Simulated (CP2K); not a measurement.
```xyz
4
Lattice="4.1220 0.0000 0.0000 -2.0610 3.5698 0.0000 0.0000 0.0000 6.7350" Properties=species:S:1:pos:R:3 pbc="T T T"
Te    2.0610    1.1899    5.0513
Te    0.0000    2.3798    1.6838
Sc    0.0000    0.0000    3.3675
Sc    0.0000    0.0000    0.0000
```

Space group P6₃/mmc; computed pressure about 3 GPa in this cell.

Computed with Kohn-Sham DFT of a periodic cell, PBE, GTH-PBE with SR-TZVP basis in CP2K 2026.2.

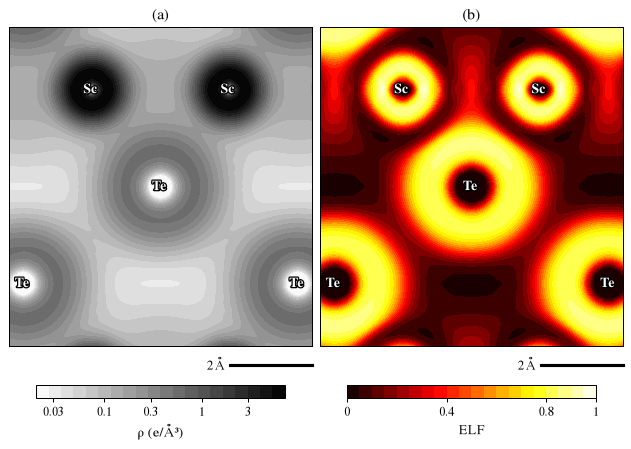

ScTe. (a) valence charge density (pseudo); (b) ELF on the (110) plane of the conventional cell.

In a pseudopotential calculation such maps are meaningful between the atoms, not at the nuclei.

Question: What does the map show?

Answer: The plane passes through Te and Sc nuclei. Sc–Te (2.92 Å): the density is about 0.25 e/Å³ at the midpoint, with its minimum of 0.21 e/Å³ about 1.3 Å from Sc; the ELF is about 0.55 at the midpoint. Between the atoms the lowest density in this plane is 0.04 e/Å³. The features right at Sc lie inside the core regions, where the map follows smoothed inner orbitals and isn't to be read closely.

The CP2K run behind this (4 atoms in its input) took 64 s on one thread of Arm Neoverse V1. The command was `OMP_NUM_THREADS=1 cp2k.psmp -i scte_charges.inp -o scte_charges.out`. The host was shared with other jobs, which can slow a run.
